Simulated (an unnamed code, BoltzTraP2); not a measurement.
# Strain and the band edges of KF (Carobbiite)

Wanted: volume and shear deformation potentials of KF (Carobbiite), with elastic constants from the same runs. The cell was relaxed beforehand at this level; its volume lies 4.4 % over that of the starting entry.

Method: DFT PBE, scalar-relativistic, plane waves, PAW, in the unnamed code.

## Step 1: The starting structure

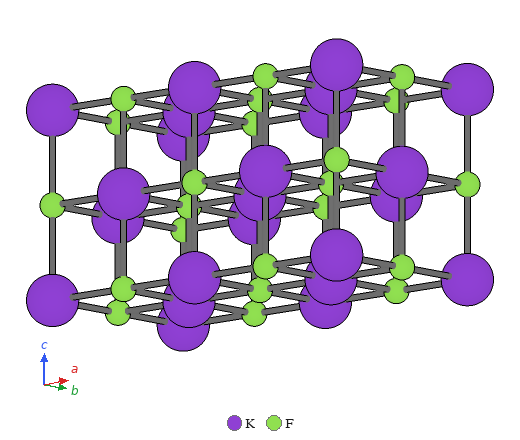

The cell as given, from a free direction (potassium purple, fluorine green). 2×1×1 cells are drawn. This picture shows the conventional cell, with its axes. Some periodic images of atoms are drawn too.

## Step 2: Tight relaxation

The runs that follow take small differences, which need a base closer to rest than an ordinary relaxation gives.

File input.yaml:

```yaml
crystal:
  lattice:
    - [0.0, 2.709366429, 2.709366429]
    - [2.709366429, 0.0, 2.709366429]
    - [2.709366429, 2.709366429, 0.0]
  atoms:
    - { symbol: K, position: [0.0, 0.0, 0.0] }
    - { symbol: F, position: [0.5, 0.5, 0.5] }
kpoints:
  mp_grid: { grid: [8, 8, 8] }
hamiltonian:
  xc: pbe
scf:
  occupations: { method: fixed }
output:
  forces: true
  stress: true
  eigenvalues: true
relax:
  adjacent_minimum: "off"
  f_tol: 0.001
  max_steps: 60
  cell: { stress_tol: 0.01 }
```

Started as:

```sh
$ dft run input.yaml --threads 2 --pin off --max-ram 5120MiB --backend cpu --events-out ev --progress --plain --runs-dir out
```

Numbers of over 12 decimals in the logs are rounded to 6 here.

Output:

```text
Engine: dft, x86_64-unknown-linux-gnu
Pseudopotentials: kind: paw
Pseudopotential: K, paw, valence charge 9, recommended cutoff 420 eV (normal), K.paw
Pseudopotential: F, paw, valence charge 7, recommended cutoff 420 eV (normal), F.paw
Functional definition: PBE
  parameter kappa = 0.804
  parameter beta = 0.066725
  exchange = pbe_x(kappa = kappa, mu = beta*pi^2/3)
  correlation = pbe_c(beta = beta)
[...]
--- Relaxed structure (2 steps of the walk, 2 accepted, 1 SCFs on fresh bases) ---
  F+E_penalty+E_count = -2348.80296627 eV   max|allowed force component| = 1.075e-29 eV/Å   (the final SCF, on the basis selected at the relaxed cell)
  cell:  # Å, volume = 39.8217 Å³
    - [0, 2.710378, 2.710378]
    - [2.710378, 0, 2.710378]
    - [2.710378, 2.710378, 0]
  atoms:
    - { symbol: K, position: [0, 0, 0] }
    - { symbol: F, position: [0.5, 0.5, 0.5] }
[key lines of the parts left out:]
SCF converged after 8 iterations
Free energy (F): -2348.802966 eV
Fermi energy:    1.172489 eV
P = ⅓ Tr σ = 0.0016 GPa (0.016 kbar)
```

Wall time 1.6 s (2 threads of Intel Xeon 6975P-C (Granite Rapids), shared host); peak memory 0.35 GiB.

Little changed from the start: no atom moved by 0.005 Å and no cell edge by 0.1 %.

This step gave:

```yaml
free_energy: -2348.8030 eV
pressure: 0.001587 GPa
energy_per_atom: -1174.4015 eV
volume_per_atom: 19.91 Å³
vbm_k: 0, 0, 0
cbm_k: 0, 0, 0
gap_on_the_ground_state_mesh: 5.961 eV
direct_gap_on_the_ground_state_mesh: 5.961 eV
```

## Step 3: Effective masses

The curvature is taken from levels at small steps around each extremum, in 13 directions and at two step lengths.

File input.yaml:

```yaml
crystal:
  lattice:
    - [0.0, 2.7103778045, 2.7103778045]
    - [2.7103778045, 0.0, 2.7103778045]
    - [2.7103778045, 2.7103778045, 0.0]
  atoms:
    - { symbol: K, position: [0.0, 0.0, 0.0] }
    - { symbol: F, position: [0.5, 0.5, 0.5] }
kpoints:
  mp_grid: { grid: [8, 8, 8] }
hamiltonian:
  xc: pbe
scf:
  occupations: { method: gaussian, width: 0.01 }
  n_extra_bands: 8
output:
  eigenvalues: true
  eigenstates:
    kpoints:
      - [0.0, 0.0, 0.0]
      - [0.0, 0.00345096, 0.00345096]
      - [0.00345096, 0.0, 0.00345096]
      - [0.00345096, 0.00345096, 0.0]
      - [0.002440197, 0.002440197, 0.004880395]
      - [-0.002440197, 0.002440197, 0.0]
      - [0.002440197, 0.004880395, 0.002440197]
      - [-0.002440197, 0.0, 0.002440197]
      [... 98 more points cut here ...]
checkpoint:
  read: start.run
  write: ck
  compress: false
  write_wavefunctions: false
  write_every: 100000
```

Output:

```text
Warning: checkpoint.read: basis.xc_grid differs: saved 2, current 1 (points along each axis for each point of the dense box; where the key is left out runs that use forces, runs that use the stress, dielectric runs by a finite field, finite-displacement phonons, runs of phonons.displacement_patterns under a GGA or a meta-GGA, phonons by method: dfpt, dielectric runs by the response, runs on support functions, runs on [...]
[...]
--- Band table (eV; the first three rows and the last of 29) ---
  k-point 0: bands = [... 4 lower, -8.3535, 1.1726, 1.1726, 1.1726, 7.1333, 11.7248, 11.7248, 11.7248, ... 4 higher]
  k-point 1: bands = [... 4 lower, -8.3586, 1.0407, 1.1246, 1.1246, 7.5498, 11.4815, 11.9212, 11.9212, ... 4 higher]
  k-point 2: bands = [... 4 lower, -8.3707, 0.7620, 1.0123, 1.0123, 8.5979, 11.1285, 12.4029, 12.4029, ... 4 higher]
  k-point 28: bands = [... 4 lower, -8.4349, 0.7995, 0.9989, 0.9989, 10.7603, 10.7603, 12.1238, 14.2024, ... 4 higher]
[key lines of the parts left out:]
SCF converged after 3 iterations
Free energy (F): -2348.803042 eV
Fermi energy:    4.152997 eV
```

Wall time 1.2 s (2 threads); peak memory 0.34 GiB.

Numbers from this step:

- gap: 5.961 eV
- least direct gap at the extrema: 5.961 eV

Principal masses from central differences at 0.008 and 0.03 1/Å; none where several bands meet, where no mass tensor could be fitted or where the gap at the point is too small for a parabola. Band extrema:

```csv
band,point,k1,k2,k3,valleys in the zone,degeneracy,E - E_VBM (eV),direct gap there (eV),m1 (m_e),m2 (m_e),m3 (m_e),DOS mass of one valley (m_e),conductivity mass (m_e),non-parabolicity (1/eV)
conduction,Γ,0,0,0,1,1,5.961,5.961,0.55,0.55,0.55,0.55,0.55,-
valence,Γ,0,0,0,1,3,0,5.961,-,-,-,-,-,-
```

The refined gap is 5.961 eV, within a few meV of the value on the ground-state mesh. The valence top is threefold here, which spin–orbit coupling would split.

## Step 4: Strained cell: uniform, +0.5 %

Uniform scaling of the cell gives the volume potentials and the stiffness against it.

The cell differs from the one that the last finished run ended in (a 3.833 → 3.852 Å, b 3.833 → 3.852 Å, c 3.833 → 3.852 Å).

File input.yaml:

```yaml
crystal:
  lattice:
    - [0.0, 2.7239296935, 2.7239296935]
    - [2.7239296935, 0.0, 2.7239296935]
    - [2.7239296935, 2.7239296935, 0.0]
  atoms:
    - { symbol: K, position: [0.0, 0.0, 0.0] }
    - { symbol: F, position: [0.5, 0.5, 0.5] }
kpoints:
  mp_grid: { grid: [6, 6, 6] }
hamiltonian:
  xc: pbe
scf:
  occupations: { method: gaussian, width: 0.01 }
  n_extra_bands: 8
output:
  forces: true
  stress: true
  eigenvalues: true
  eigenstates: { kpoints: [[0.0, 0.0, 0.0], [0.0, 0.0, 0.0]] }
  write_potential: true
  volumetric_format: npy
```

Output:

```text
[...]
Crystal: 2 atoms, lattice volume = 40.422 Å³
Basis set: ecut = 420 eV, 749 PW (Γ), exchange–correlation on 54×54×54 points (8 copies of the dense FFT grid, shifted against one another)
Bands: 16, of which v1, the nominal top of the filled ones, is band 8 counted from 1 (7 counted from 0)
Symmetry: 48 space group operations
[...]
k-points: 16 of 216
[...]
k-point 0: bands = [... 4 lower, -8.5035, 1.0758, 1.0758, 1.0758, 6.9621, 11.5843, 11.5843, 11.5843, ... 4 higher]
  k-point 1: bands = [... 4 lower, -8.5119, 0.8615, 0.9970, 0.9970, 7.6688, 11.2072, 11.9163, 11.9163, ... 4 higher]
  k-point 2: bands = [... 4 lower, -8.5285, 0.5036, 0.8460, 0.8460, 9.1983, 10.9180, 12.5653, 12.5653, ... 4 higher]
  k-point 15: bands = [... 4 lower, -8.6070, 0.7851, 0.8645, 0.9460, 9.9023, 11.4008, 11.6863, 14.1385, ... 4 higher]
[key lines of the parts left out:]
SCF converged after 8 iterations
Free energy (F): -2348.802085 eV
Fermi energy:    4.018981 eV
P = ⅓ Tr σ = -0.4171 GPa (-4.171 kbar)
```

Elapsed: 0.61 s, on 2 threads; peak memory 0.43 GiB.

From the run's Fermi level; bands 1 to 8 are filled. Levels at the listed points:

```csv
k1,k2,k3,band 6 (eV),band 7 (eV),band 8 (eV),band 9 (eV),band 10 (eV),band 11 (eV)
0,0,0,-2.943,-2.943,-2.943,2.943,7.565,7.565
0,0,0,-2.943,-2.943,-2.943,2.943,7.565,7.565
```

The pressure is -0.42 GPa.

The run ends at a pressure of -0.42 GPa.

## Step 5: Strained cell: uniform, -0.5 %

The same strain reversed: the difference of the two runs gives the linear term.

The cell differs from the one that the last finished run ended in (a 3.852 → 3.814 Å, b 3.852 → 3.814 Å, c 3.852 → 3.814 Å).

input.yaml, the sections that differ from step 4:

```yaml
crystal:
  lattice:
    - [0.0, 2.6968259155, 2.6968259155]
    - [2.6968259155, 0.0, 2.6968259155]
    - [2.6968259155, 2.6968259155, 0.0]
  atoms:
    - { symbol: K, position: [0.0, 0.0, 0.0] }
    - { symbol: F, position: [0.5, 0.5, 0.5] }
# kpoints, hamiltonian, scf, output: as in step 4
```

Output:

```text
[...]
Crystal: 2 atoms, lattice volume = 39.227 Å³
Basis set: ecut = 420 eV, 749 PW (Γ), exchange–correlation on 54×54×54 points (8 copies of the dense FFT grid, shifted against one another)
Bands: 16, of which v1, the nominal top of the filled ones, is band 8 counted from 1 (7 counted from 0)
Symmetry: 48 space group operations
[...]
k-points: 16 of 216
[...]
k-point 0: bands = [... 4 lower, -8.2007, 1.2714, 1.2714, 1.2714, 7.3085, 11.8675, 11.8675, 11.8675, ... 4 higher]
  k-point 1: bands = [... 4 lower, -8.2096, 1.0484, 1.1875, 1.1875, 8.0332, 11.4902, 12.2106, 12.2106, ... 4 higher]
  k-point 2: bands = [... 4 lower, -8.2271, 0.6751, 1.0250, 1.0250, 9.5751, 11.2394, 12.8869, 12.8869, ... 4 higher]
  k-point 15: bands = [... 4 lower, -8.3119, 0.9670, 1.0691, 1.1472, 10.1648, 11.7491, 12.0515, 14.5273, ... 4 higher]
[key lines of the parts left out:]
SCF converged after 9 iterations
Free energy (F): -2348.802194 eV
Fermi energy:    4.289964 eV
P = ⅓ Tr σ = 0.4529 GPa (4.529 kbar)
```

Elapsed: 0.65 s, on 2 threads; peak memory 0.43 GiB; 1.1 s of CPU time.

From the run's Fermi level; bands 1 to 8 are filled. Levels at the listed points:

```csv
k1,k2,k3,band 6 (eV),band 7 (eV),band 8 (eV),band 9 (eV),band 10 (eV),band 11 (eV)
0,0,0,-3.019,-3.019,-3.019,3.018,7.578,7.578
0,0,0,-3.019,-3.019,-3.019,3.018,7.578,7.578
```

The pressure is 0.45 GPa.

The run ends at a pressure of 0.45 GPa.

## Step 6: Strained cell: along z, +0.5 %

A stretch along z lowers the symmetry: it can split degenerate edges and shift valleys on the z axis against those on x and y.

The cell differs from the one that the last finished run ended in (a 3.814 → 3.843 Å, b 3.814 → 3.843 Å, c 3.814 → 3.833 Å).

input.yaml, the sections that differ from step 5:

```yaml
crystal:
  lattice:
    - [0.0, 2.7103778045, 2.7239296935]
    - [2.7103778045, 0.0, 2.7239296935]
    - [2.7103778045, 2.7103778045, 0.0]
  atoms:
    - { symbol: K, position: [0.0, 0.0, 0.0] }
    - { symbol: F, position: [0.5, 0.5, 0.5] }
# kpoints, hamiltonian, scf, output: as in step 5
```

Output:

```text
[...]
Crystal: 2 atoms, lattice volume = 40.021 Å³
Basis set: ecut = 420 eV, 749 PW (Γ), exchange–correlation on 54×54×54 points (8 copies of the dense FFT grid, shifted against one another)
Bands: 16, of which v1, the nominal top of the filled ones, is band 8 counted from 1 (7 counted from 0)
Symmetry: 16 space group operations
[...]
k-points: 30 of 216
[...]
k-point 0: bands = [... 4 lower, -8.4029, 1.1362, 1.1419, 1.1419, 7.0757, 11.6601, 11.6868, 11.6868, ... 4 higher]
  k-point 1: bands = [... 4 lower, -8.4109, 0.9229, 1.0583, 1.0608, 7.7884, 11.3006, 12.0052, 12.0219, ... 4 higher]
  k-point 2: bands = [... 4 lower, -8.4267, 0.5600, 0.9049, 0.9049, 9.3223, 11.0238, 12.6602, 12.6828, ... 4 higher]
  k-point 29: bands = [... 4 lower, -8.5810, 0.9019, 1.0768, 1.0768, 9.3193, 11.1829, 12.5375, 14.3912, ... 4 higher]
[key lines of the parts left out:]
SCF converged after 8 iterations
Free energy (F): -2348.802798 eV
Fermi energy:    4.108787 eV
P = ⅓ Tr σ = -0.1396 GPa (-1.396 kbar)
```

Run time: 0.85 s. Hardware: 2 threads; peak memory 0.43 GiB; 1.5 s of CPU time.

From the run's Fermi level; bands 1 to 8 are filled. Levels at the listed points:

```csv
k1,k2,k3,band 6 (eV),band 7 (eV),band 8 (eV),band 9 (eV),band 10 (eV),band 11 (eV)
0,0,0,-2.973,-2.967,-2.967,2.967,7.551,7.578
0,0,0,-2.973,-2.967,-2.967,2.967,7.551,7.578
```

At this level the gap is 5.93 eV on the k-mesh of the self-consistent run, which can miss the band edges.

## Step 7: Strained cell: along z, -0.5 %

The same strain reversed: the difference of the two runs gives the linear term.

The cell differs from the one that the last finished run ended in (a 3.843 → 3.823 Å, b 3.843 → 3.823 Å, γ 59.8 → 60.2°).

Edit input.yaml of step 6 so:

```diff
@@ -2,4 +2,4 @@
   lattice:
-    - [0.0, 2.7103778045, 2.7239296935]
-    - [2.7103778045, 0.0, 2.7239296935]
+    - [0.0, 2.7103778045, 2.6968259155]
+    - [2.7103778045, 0.0, 2.6968259155]
     - [2.7103778045, 2.7103778045, 0.0]
```

Output:

```text
[...]
Crystal: 2 atoms, lattice volume = 39.623 Å³
Basis set: ecut = 420 eV, 749 PW (Γ), exchange–correlation on 54×54×54 points (8 copies of the dense FFT grid, shifted against one another)
Bands: 16, of which v1, the nominal top of the filled ones, is band 8 counted from 1 (7 counted from 0)
Symmetry: 16 space group operations
[...]
k-points: 30 of 216
[...]
k-point 0: bands = [... 4 lower, -8.3014, 1.2030, 1.2030, 1.2092, 7.1911, 11.7633, 11.7633, 11.7903, ... 4 higher]
  k-point 1: bands = [... 4 lower, -8.3101, 0.9851, 1.1215, 1.1243, 7.9098, 11.3949, 12.1032, 12.1201, ... 4 higher]
  k-point 2: bands = [... 4 lower, -8.3261, 0.6170, 0.9644, 0.9644, 9.4478, 11.1309, 12.7673, 12.7901, ... 4 higher]
  k-point 29: bands = [... 4 lower, -8.4926, 0.9856, 1.1381, 1.1381, 9.3714, 11.3085, 12.7426, 14.5051, ... 4 higher]
[key lines of the parts left out:]
SCF converged after 8 iterations
Free energy (F): -2348.802789 eV
Fermi energy:    4.200154 eV
P = ⅓ Tr σ = 0.1499 GPa (1.499 kbar)
```

Wall time 0.8 s (2 threads); peak memory 0.43 GiB.

From the run's Fermi level; bands 1 to 8 are filled. Levels at the listed points:

```csv
k1,k2,k3,band 6 (eV),band 7 (eV),band 8 (eV),band 9 (eV),band 10 (eV),band 11 (eV)
0,0,0,-2.997,-2.997,-2.991,2.991,7.563,7.563
0,0,0,-2.997,-2.997,-2.991,2.991,7.563,7.563
```

The run ends at a pressure of 0.15 GPa.

(Part 1 of 2 ends here.)

[Launcher and loader lines and one remark on files are left out of these logs.]

[Logs are printed without paths, hosts, clocks, repeated set-up lines and the standing remarks that a program may print on its own settings, such as how far it seeks lower states.]

[Hosts, paths, dates, database ids (printed as entryN), source tags and the programs' standing remarks are cut or masked in the printed files.]
